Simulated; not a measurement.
**Geometry relaxation of Lu₂InNi₂ (part 1 of 2)**

Lu₂InNi₂ (5 atoms in the cell), computed with DFT PBE, scalar-relativistic, plane waves, PAW, no spin polarisation.

The structure derives from a Materials Project entry. Figures and captions count atoms from 1; the log counts them from 0 in places.

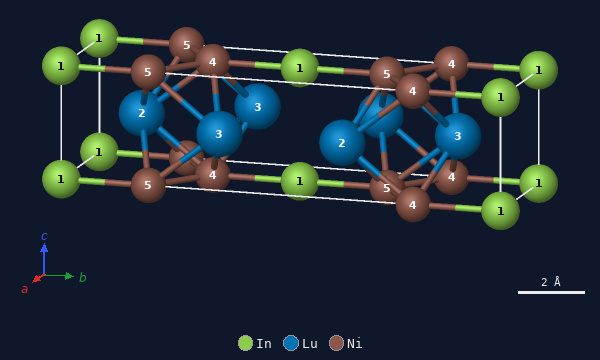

The structure as given in the input (ball-and-stick view of the cell 2 times as large as that of the calculation, set on its symmetry axes, seen slightly off an axis; atoms are numbered from 1 in the order of the input). An atom can appear more than once, as a periodic image. Near neighbours in the periodic cell (some may lie outside the picture): In has 2 Ni at 2.79 Å; Lu has 6 Ni at 2.74 to 2.88 Å; Ni has 1 In at 2.79 Å, 6 Lu at 2.74 to 2.88 Å and 2 Ni at 2.41 Å.

**The input**
```yaml
crystal:
  lattice:
    - [1.92082991, -7.01775792, 0.0]
    - [1.92082991, 7.01775792, 0.0]
    - [0.0, 0.0, 3.54493765]
  atoms:
    - { symbol: In, position: [0.0, 0.0, 0.0] }
    - { symbol: Lu, position: [0.36010747, 0.63989253, 0.5] }
    - { symbol: Lu, position: [0.63989253, 0.36010747, 0.5] }
    - { symbol: Ni, position: [0.198437605, 0.801562395, 0.0] }
    - { symbol: Ni, position: [0.801562395, 0.198437605, 0.0] }
basis:
  ecutwfc: 420
kpoints:
  mp_grid: { grid: [8, 8, 10] }
hamiltonian:
  xc: pbe
scf:
  occupations: { method: gaussian, width: 0.05 }
output:
  forces: true
  stress: true
  eigenvalues: true
relax:
  adjacent_minimum: "off"
  f_tol: 0.005
  max_steps: 80
  cell: { stress_tol: 0.05 }
```

Run as:
```bash
dft run input.yaml --threads 8 --pin off --max-ram 14336MiB --backend cpu --events-out ev --progress --plain --runs-dir out
```

**Log**
```
Engine: dft, x86_64-unknown-linux-gnu
Pseudopotentials: kind: paw
Pseudopotential: In, paw, valence charge 13, recommended cutoff 420 eV (normal), In.paw
Pseudopotential: Lu, paw, valence charge 25, recommended cutoff 420 eV (normal), Lu.paw
Pseudopotential: Ni, paw, valence charge 18, recommended cutoff 420 eV (normal), Ni.paw
Functional definition: PBE
  parameter kappa = 0.804
  parameter beta = 0.06672455060314922
  exchange = pbe_x(kappa = kappa, mu = beta*pi^2/3)
  correlation = pbe_c(beta = beta)
Crystal: 5 atoms, lattice volume = 95.571 Å³
Basis set: ecut = 420 eV, 1855 PW (Γ), exchange–correlation on 100×100×48 points (8 copies of the dense FFT grid, shifted against one another)
Bands: 60, of which v1, the nominal top of the filled ones, is band 50 counted from 1 (49 counted from 0)
Symmetry: 8 space group operations
Space group: Cmmm (ITA 65), of the structure as read, at distance tolerance 4.6e-5 Å
k-points: 126 of 640
Non-local potential: In, projectors of the file, l = 0: 2, l = 1: 2, l = 2: 2, l = 3: 2
Non-local potential: Lu, projectors of the file, l = 0: 3, l = 1: 2, l = 2: 2, l = 3: 3
Non-local potential: Ni, projectors of the file, l = 0: 3, l = 1: 2, l = 2: 3, l = 3: 1
PAW form: soft (Blöchl's): semilocal exchange-correlation on the pseudo side does not see the compensation charge
PAW one-centre angular grid: In, 590 points (default); XC on 64 Gauss nodes
PAW one-centre angular grid: Lu, 590 points (default); XC on 64 Gauss nodes
PAW one-centre angular grid: Ni, 590 points (default); XC on 64 Gauss nodes
Initial density: superposition of atomic densities (neutral atoms: chi_scale 0, normalization atom), corrected by the library's trained network
Initial wavefunctions: pseudopotential atomic-orbital guess
Functional: x = pbe(κ = 0.804, μ = 0.2195149727645171), c = pbe(β = 0.06672455060314922)
SCF iter   1: F=—  HF=-46744.799494 eV  |F-HF|=—  |Δ(HF+E_count)|=         —  Δρ=3.95e-3  dr2=2.16e-2  ethr=1.77e-3  ⟨swp⟩=5.7  Hψ=32694  notcnv=0  defer=41
preconditioner: auto → Kerker (q_TF=auto, 2.744 Å⁻¹)  [metal: Δε(μ)=0.012 eV  Ē_g=11.610 eV  σ=0.050 eV  W_gap=0.13  n_scr=32 (ndim 8)  ℏωp=33.8 eV  f_vac=0.000  D(μ)=1.41/eV (n_scr^D=2)]
SCF iter   2: F=—  HF=-46744.795943 eV  |F-HF|=—  |Δ(HF+E_count)|=   3.55e-3  Δρ=1.95e-3  dr2=7.82e-3  ethr=2.19e-5  ⟨swp⟩=2.4  Hψ=15995  notcnv=0  defer=349
SCF iter   3: F=—  HF=-46744.795025 eV  |F-HF|=—  |Δ(HF+E_count)|=   9.18e-4  Δρ=4.75e-4  dr2=1.00e-3  ethr=7.90e-6  ⟨swp⟩=1.8  Hψ=7564  notcnv=0  defer=349
SCF iter   4: F=—  HF=-46744.795087 eV  |F-HF|=—  |Δ(HF+E_count)|=   6.13e-5  Δρ=3.68e-4  dr2=8.61e-5  ethr=1.01e-6  ⟨swp⟩=2.2  Hψ=12830  notcnv=0  defer=349
SCF iter   5: F=—  HF=-46744.794946 eV  |F-HF|=—  |Δ(HF+E_count)|=   1.40e-4  Δρ=2.18e-4  dr2=3.66e-5  ethr=8.70e-8  ⟨swp⟩=3.1  Hψ=16564  notcnv=0  defer=349
SCF iter   6: F=—  HF=-46744.794912 eV  |F-HF|=—  |Δ(HF+E_count)|=   3.44e-5  Δρ=6.43e-5  dr2=9.75e-6  ethr=3.70e-8  ⟨swp⟩=3.0  Hψ=14212  notcnv=0  defer=349
SCF iter   7: F=—  HF=-46744.794910 eV  |F-HF|=—  |Δ(HF+E_count)|=   1.71e-6  Δρ=3.99e-5  dr2=3.55e-6  ethr=9.85e-9  ⟨swp⟩=2.0  Hψ=12174  notcnv=0  defer=349
SCF iter   8: F=—  HF=-46744.794910 eV  |F-HF|=—  |Δ(HF+E_count)|=   4.17e-7  Δρ=1.37e-5  dr2=2.02e-7  ethr=3.59e-9  ⟨swp⟩=2.0  Hψ=12525  notcnv=0  defer=349
SCF iter   9: F=-46744.794910 eV  HF=-46744.794910 eV  |F-HF|=5.84e-8  |Δ(HF+E_count)|=   1.38e-8  Δρ=6.08e-6  dr2=7.20e-8  ethr=1.01e-10  ⟨swp⟩=12.7  Hψ=49169  notcnv=0
SCF 1 converged in 9 iterations: F = -46744.794910 eV  dr2 = 7.20e-8
  greatest PAW one-centre occupation: 1.001 electrons in one spin orbital (limit 2), on the Ni atom at site 4 (counted from 0), in its partial waves of l = 1
relax step   1: F+E_penalty+E_count = -46744.79490989 eV  Δ(F+E_penalty+E_count) = +0.000e0 eV  max|allowed force component| = 9.970e-2 eV/Å  Δτ_max = 0.0000 Å  P = +2.322 GPa  Ω = 95.571 Å³  (9 SCF iters, dr2 threshold 1.00e-7 eV, accepted)
Crystal: 5 atoms, lattice volume = 99.462 Å³
Basis set: ecut = 420 eV, 1949 PW (Γ), exchange–correlation on 100×100×48 points (8 copies of the dense FFT grid, shifted against one another)
Initial density: handed on by an earlier stage of this run
Initial wavefunctions: those handed on with the density
iter 1 solved again at ethr=3.77e-5 eV; its pass at ethr=3.10e-3 eV (dr2=3.73e-2 eV) is discarded
SCF iter   1: F=—  HF=-46744.809787 eV  |F-HF|=—  |Δ(HF+E_count)|=         —  Δρ=6.70e-3  dr2=3.85e-2  ethr=3.77e-5  ⟨swp⟩=3.0  Hψ=50767  notcnv=0
preconditioner: auto → Kerker (q_TF=auto, 2.726 Å⁻¹)  [metal: Δε(μ)=0.013 eV  Ē_g=11.536 eV  σ=0.050 eV  W_gap=0.15  n_scr=40 (ndim 8)  ℏωp=33.1 eV  f_vac=0.000  D(μ)=1.41/eV (n_scr^D=2)]
SCF iter   2: F=—  HF=-46744.805616 eV  |F-HF|=—  |Δ(HF+E_count)|=   4.17e-3  Δρ=2.82e-3  dr2=1.04e-2  ethr=3.77e-5  ⟨swp⟩=1.6  Hψ=7680  notcnv=0
SCF iter   3: F=—  HF=-46744.804531 eV  |F-HF|=—  |Δ(HF+E_count)|=   1.09e-3  Δρ=1.31e-3  dr2=2.00e-3  ethr=1.05e-5  ⟨swp⟩=2.0  Hψ=11932  notcnv=0
SCF iter   4: F=—  HF=-46744.804248 eV  |F-HF|=—  |Δ(HF+E_count)|=   2.83e-4  Δρ=5.79e-4  dr2=8.93e-4  ethr=2.02e-6  ⟨swp⟩=3.3  Hψ=16386  notcnv=0
SCF iter   5: F=—  HF=-46744.803980 eV  |F-HF|=—  |Δ(HF+E_count)|=   2.68e-4  Δρ=7.40e-4  dr2=3.64e-4  ethr=9.02e-7  ⟨swp⟩=3.3  Hψ=16387  notcnv=0
SCF iter   6: F=—  HF=-46744.803886 eV  |F-HF|=—  |Δ(HF+E_count)|=   9.48e-5  Δρ=1.83e-4  dr2=6.09e-5  ethr=3.67e-7  ⟨swp⟩=2.3  Hψ=13593  notcnv=0
SCF iter   7: F=—  HF=-46744.803886 eV  |F-HF|=—  |Δ(HF+E_count)|=   3.30e-8  Δρ=1.79e-4  dr2=2.04e-5  ethr=6.15e-8  ⟨swp⟩=2.4  Hψ=13076  notcnv=0
SCF iter   8: F=—  HF=-46744.803883 eV  |F-HF|=—  |Δ(HF+E_count)|=   2.75e-6  Δρ=6.83e-5  dr2=3.39e-6  ethr=2.06e-8  ⟨swp⟩=2.0  Hψ=10028  notcnv=0
SCF iter   9: F=-46744.803882 eV  HF=-46744.803882 eV  |F-HF|=2.73e-7  |Δ(HF+E_count)|=   5.29e-7  Δρ=1.69e-5  dr2=2.44e-7  ethr=5.05e-10  ⟨swp⟩=8.9  Hψ=54627  notcnv=0
SCF 2 converged in 9 iterations: F = -46744.803882 eV  dr2 = 2.44e-7
relax step   2: F+E_penalty+E_count = -46744.80388210 eV  Δ(F+E_penalty+E_count) = -8.972e-3 eV  max|allowed force component| = 4.974e-2 eV/Å  Δτ_max = 0.0038 Å  P = -1.258 GPa  Ω = 99.462 Å³  energy of the carried Pulay correction = -1.300e-3 eV  (9 SCF iters, dr2 threshold 5.00e-7 eV, accepted)
Crystal: 5 atoms, lattice volume = 97.996 Å³
Basis set: ecut = 420 eV, 1913 PW (Γ), exchange–correlation on 100×100×48 points (8 copies of the dense FFT grid, shifted against one another)
iter 1 solved again at ethr=6.64e-6 eV; its pass at ethr=3.10e-3 eV (dr2=6.58e-3 eV) is discarded
SCF iter   1: F=—  HF=-46744.812412 eV  |F-HF|=—  |Δ(HF+E_count)|=         —  Δρ=2.50e-3  dr2=5.21e-3  ethr=6.64e-6  ⟨swp⟩=3.2  Hψ=48275  notcnv=0
preconditioner: auto → Kerker (q_TF=auto, 2.733 Å⁻¹)  [metal: Δε(μ)=0.029 eV  Ē_g=11.543 eV  σ=0.050 eV  W_gap=0.30  n_scr=32 (ndim 8)  ℏωp=33.3 eV  f_vac=0.000  D(μ)=1.42/eV (n_scr^D=2)]
SCF iter   2: F=—  HF=-46744.811881 eV  |F-HF|=—  |Δ(HF+E_count)|=   5.31e-4  Δρ=1.02e-3  dr2=1.23e-3  ethr=5.26e-6  ⟨swp⟩=1.0  Hψ=7562  notcnv=0
SCF iter   3: F=—  HF=-46744.811751 eV  |F-HF|=—  |Δ(HF+E_count)|=   1.31e-4  Δρ=3.46e-4  dr2=1.40e-4  ethr=1.24e-6  ⟨swp⟩=2.0  Hψ=12827  notcnv=0
SCF iter   4: F=—  HF=-46744.811677 eV  |F-HF|=—  |Δ(HF+E_count)|=   7.33e-5  Δρ=2.16e-4  dr2=9.73e-5  ethr=1.41e-7  ⟨swp⟩=3.3  Hψ=16504  notcnv=0
SCF iter   5: F=—  HF=-46744.811648 eV  |F-HF|=—  |Δ(HF+E_count)|=   2.89e-5  Δρ=1.11e-4  dr2=2.27e-5  ethr=9.83e-8  ⟨swp⟩=2.2  Hψ=13036  notcnv=0
SCF iter   6: F=—  HF=-46744.811643 eV  |F-HF|=—  |Δ(HF+E_count)|=   4.79e-6  Δρ=3.62e-5  dr2=3.58e-6  ethr=2.29e-8  ⟨swp⟩=2.1  Hψ=12807  notcnv=0
SCF iter   7: F=—  HF=-46744.811643 eV  |F-HF|=—  |Δ(HF+E_count)|=   4.89e-8  Δρ=6.04e-5  dr2=2.24e-6  ethr=3.62e-9  ⟨swp⟩=2.3  Hψ=13591  notcnv=0
SCF iter   8: F=-46744.811643 eV  HF=-46744.811643 eV  |F-HF|=5.46e-8  |Δ(HF+E_count)|=   4.21e-7  Δρ=5.64e-6  dr2=7.52e-8  ethr=5.05e-10  ⟨swp⟩=7.9  Hψ=51328  notcnv=0
SCF 3 converged in 8 iterations: F = -46744.811643 eV  dr2 = 7.52e-8
relax step   3: F+E_penalty+E_count = -46744.81164297 eV  Δ(F+E_penalty+E_count) = -7.761e-3 eV  max|allowed force component| = 1.619e-2 eV/Å  Δτ_max = 0.0018 Å  P = -0.039 GPa  Ω = 97.996 Å³  energy of the carried Pulay correction = -8.160e-4 eV  (8 SCF iters, dr2 threshold 5.00e-7 eV, accepted)
Crystal: 5 atoms, lattice volume = 97.973 Å³
Basis set: ecut = 420 eV, 1911 PW (Γ), exchange–correlation on 100×100×48 points (8 copies of the dense FFT grid, shifted against one another)
iter 1 solved again at ethr=1.03e-6 eV; its pass at ethr=3.10e-3 eV (dr2=1.02e-3 eV) is discarded
SCF iter   1: F=—  HF=-46744.811924 eV  |F-HF|=—  |Δ(HF+E_count)|=         —  Δρ=6.71e-4  dr2=1.01e-3  ethr=1.03e-6  ⟨swp⟩=3.0  Hψ=36268  notcnv=0
preconditioner: auto → Kerker (q_TF=auto, 2.733 Å⁻¹)  [metal: Δε(μ)=0.006 eV  Ē_g=11.551 eV  σ=0.050 eV  W_gap=0.06  n_scr=32 (ndim 8)  ℏωp=33.3 eV  f_vac=0.000  D(μ)=1.46/eV (n_scr^D=2)]
SCF iter   2: F=—  HF=-46744.811863 eV  |F-HF|=—  |Δ(HF+E_count)|=   6.12e-5  Δρ=3.35e-4  dr2=4.32e-4  ethr=1.02e-6  ⟨swp⟩=1.1  Hψ=7575  notcnv=0
SCF iter   3: F=—  HF=-46744.811819 eV  |F-HF|=—  |Δ(HF+E_count)|=   4.43e-5  Δρ=1.41e-4  dr2=3.77e-5  ethr=4.37e-7  ⟨swp⟩=2.5  Hψ=12296  notcnv=0
SCF iter   4: F=—  HF=-46744.811786 eV  |F-HF|=—  |Δ(HF+E_count)|=   3.28e-5  Δρ=8.61e-5  dr2=9.39e-6  ethr=3.80e-8  ⟨swp⟩=3.0  Hψ=16145  notcnv=0
SCF iter   5: F=—  HF=-46744.811783 eV  |F-HF|=—  |Δ(HF+E_count)|=   3.45e-6  Δρ=4.93e-5  dr2=2.92e-6  ethr=9.49e-9  ⟨swp⟩=3.0  Hψ=15589  notcnv=0
SCF iter   6: F=—  HF=-46744.811781 eV  |F-HF|=—  |Δ(HF+E_count)|=   1.36e-6  Δρ=2.42e-5  dr2=9.47e-7  ethr=2.95e-9  ⟨swp⟩=3.0  Hψ=14787  notcnv=0
SCF iter   7: F=—  HF=-46744.811781 eV  |F-HF|=—  |Δ(HF+E_count)|=   5.48e-8  Δρ=1.60e-5  dr2=2.47e-7  ethr=9.56e-10  ⟨swp⟩=2.2  Hψ=13368  notcnv=0
SCF iter   8: F=-46744.811781 eV  HF=-46744.811781 eV  |F-HF|=2.79e-9  |Δ(HF+E_count)|=   2.06e-8  Δρ=2.62e-6  dr2=5.94e-9  ethr=1.77e-11  ⟨swp⟩=7.5  Hψ=52847  notcnv=0
SCF 4 converged in 8 iterations: F = -46744.811781 eV  dr2 = 5.94e-9
relax step   4: F+E_penalty+E_count = -46744.81178118 eV  Δ(F+E_penalty+E_count) = -1.382e-4 eV  max|allowed force component| = 5.323e-3 eV/Å  Δτ_max = 0.0031 Å  P = +0.001 GPa  Ω = 97.973 Å³  energy of the carried Pulay correction = -8.083e-4 eV  (8 SCF iters, dr2 threshold 1.76e-8 eV, accepted)
Crystal: 5 atoms, lattice volume = 97.957 Å³
Basis set: ecut = 420 eV, 1919 PW (Γ), exchange–correlation on 100×100×48 points (8 copies of the dense FFT grid, shifted against one another)
iter 1 solved again at ethr=7.04e-9 eV; its pass at ethr=3.10e-3 eV (dr2=6.97e-6 eV) is discarded
SCF iter   1: F=—  HF=-46744.811826 eV  |F-HF|=—  |Δ(HF+E_count)|=         —  Δρ=7.04e-5  dr2=4.62e-6  ethr=7.04e-9  ⟨swp⟩=4.1  Hψ=44165  notcnv=0
preconditioner: auto → Kerker (q_TF=auto, 2.733 Å⁻¹)  [metal: Δε(μ)=0.007 eV  Ē_g=11.551 eV  σ=0.050 eV  W_gap=0.08  n_scr=32 (ndim 8)  ℏωp=33.3 eV  f_vac=0.000  D(μ)=1.45/eV (n_scr^D=2)]
SCF iter   2: F=—  HF=-46744.811801 eV  |F-HF|=—  |Δ(HF+E_count)|=   2.41e-5  Δρ=3.89e-5  dr2=1.77e-6  ethr=4.67e-9  ⟨swp⟩=1.1  Hψ=7577  notcnv=0
SCF iter   3: F=—  HF=-46744.811801 eV  |F-HF|=—  |Δ(HF+E_count)|=   1.93e-7  Δρ=2.06e-5  dr2=2.18e-7  ethr=1.79e-9  ⟨swp⟩=2.5  Hψ=14126  notcnv=0
SCF iter   4: F=—  HF=-46744.811801 eV  |F-HF|=—  |Δ(HF+E_count)|=   6.43e-8  Δρ=1.15e-5  dr2=1.22e-7  ethr=2.20e-10  ⟨swp⟩=3.0  Hψ=16557  notcnv=0
SCF iter   5: F=—  HF=-46744.811801 eV  |F-HF|=—  |Δ(HF+E_count)|=   9.96e-8  Δρ=9.64e-6  dr2=7.35e-8  ethr=1.23e-10  ⟨swp⟩=3.1  Hψ=15638  notcnv=0
SCF iter   6: F=—  HF=-46744.811801 eV  |F-HF|=—  |Δ(HF+E_count)|=   1.59e-8  Δρ=2.88e-6  dr2=7.01e-9  ethr=7.42e-11  ⟨swp⟩=2.3  Hψ=12754  notcnv=0
SCF iter   7: F=-46744.811801 eV  HF=-46744.811801 eV  |F-HF|=1.89e-10  |Δ(HF+E_count)|=  2.18e-10  Δρ=7.53e-7  dr2=3.78e-10  ethr=1.79e-12  ⟨swp⟩=7.0  Hψ=50766  notcnv=0
SCF 5 converged in 7 iterations: F = -46744.811801 eV  dr2 = 3.78e-10
relax step   5: F+E_penalty+E_count = -46744.81180115 eV  Δ(F+E_penalty+E_count) = -1.997e-5 eV  max|allowed force component| = 2.476e-4 eV/Å  Δτ_max = 0.0006 Å  P = +0.005 GPa  Ω = 97.957 Å³  energy of the carried Pulay correction = -8.031e-4 eV  (7 SCF iters, dr2 threshold 1.77e-9 eV, accepted)
Initial wavefunctions: pseudopotential atomic-orbital guess (no wavefunctions were taken with the density)
iter 1 solved again at ethr=2.77e-8 eV; its pass at ethr=3.10e-3 eV (dr2=2.74e-5 eV) is discarded
SCF iter   1: F=—  HF=-46744.812029 eV  |F-HF|=—  |Δ(HF+E_count)|=         —  Δρ=3.79e-4  dr2=3.14e-6  ethr=2.77e-8  ⟨swp⟩=5.5  Hψ=68441  notcnv=0
SCF iter   2: F=—  HF=-46744.812445 eV  |F-HF|=—  |Δ(HF+E_count)|=   4.16e-4  Δρ=1.93e-4  dr2=9.70e-7  ethr=3.18e-9  ⟨swp⟩=2.3  Hψ=13258  notcnv=0
SCF iter   3: F=—  HF=-46744.812569 eV  |F-HF|=—  |Δ(HF+E_count)|=   1.25e-4  Δρ=7.69e-5  dr2=1.43e-7  ethr=9.80e-10  ⟨swp⟩=2.7  Hψ=14448  notcnv=0
SCF iter   4: F=—  HF=-46744.812593 eV  |F-HF|=—  |Δ(HF+E_count)|=   2.33e-5  Δρ=2.74e-6  dr2=3.10e-9  ethr=1.44e-10  ⟨swp⟩=3.1  Hψ=15096  notcnv=0
SCF iter   5: F=—  HF=-46744.812593 eV  |F-HF|=—  |Δ(HF+E_count)|=   1.16e-8  Δρ=1.56e-6  dr2=1.92e-9  ethr=3.13e-12  ⟨swp⟩=3.1  Hψ=17925  notcnv=0
SCF iter   6: F=—  HF=-46744.812593 eV  |F-HF|=—  |Δ(HF+E_count)|=  8.73e-11  Δρ=5.17e-7  dr2=2.60e-10  ethr=1.94e-12  ⟨swp⟩=1.8  Hψ=10198  notcnv=0
SCF iter   7: F=-46744.812593 eV  HF=-46744.812593 eV  |F-HF|=0.00e0  |Δ(HF+E_count)|=  8.00e-11  Δρ=1.36e-7  dr2=1.31e-11  ethr=1.00e-12  ⟨swp⟩=7.2  Hψ=42594  notcnv=0
SCF 6 converged in 7 iterations: F = -46744.812593 eV  dr2 = 1.31e-11
relax step   6: F+E_penalty+E_count = -46744.81259283 eV  Δ(F+E_penalty+E_count) = -7.917e-4 eV  max|allowed force component| = 2.519e-4 eV/Å  Δτ_max = 0.0000 Å  P = +0.006 GPa  Ω = 97.957 Å³  stress off target by 1.42e-2 GPa  SCF on the basis re-selected at this cell (its energy is not comparable with the rows above)  (7 SCF iters)
```

The PBE cell relaxation behind this (5 atoms in its input) took 98 s (wall time) on 8 threads of AMD EPYC 7571, with a peak memory of 1.1 GiB. The host was shared with other jobs. The program was a development build.
